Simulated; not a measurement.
# La vacancy in LaOF: how the atoms around it move

A La vacancy in LaOF, a crystal with space group R3̄m: neutral, in a supercell of 35 atoms whose total spin moment was set to 1 μB. The atoms were relaxed with PBEsol.

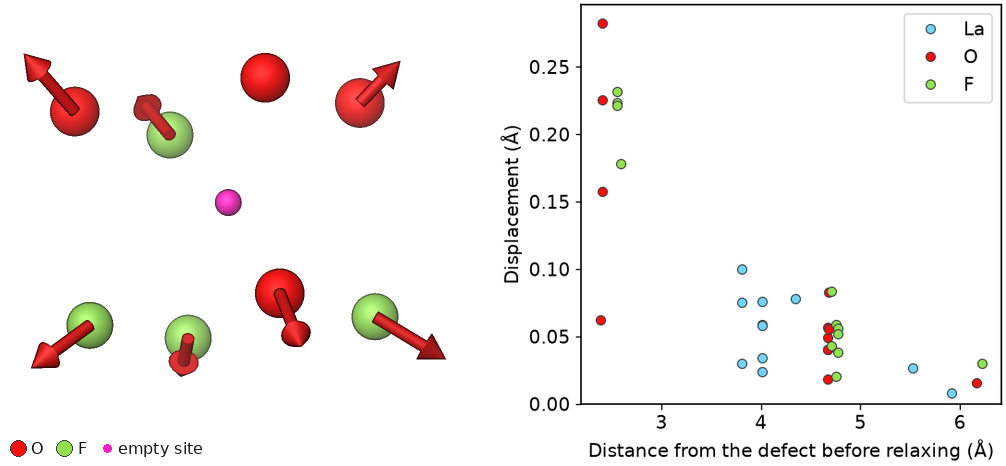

Left: the surroundings of the defect before relaxing, with arrows 5 times as long as the displacements. Right: how far each atom moves.

The nearest neighbours of the empty site are four O and four F. Their distance from it grows from 2.48 to 2.67 Å on average. The largest displacement is 0.28 Å; beyond 3.5 Å, half the shortest distance between a defect and its periodic image, no atom moves by more than 0.11 Å.

Measured cost: 3.6 min on 4 threads of Arm Neoverse V1, shared host (relaxation of atoms, PBEsol, spin-polarised, La11O12F12, 35 atoms, k-mesh 1×1×1, cutoff 420 eV).
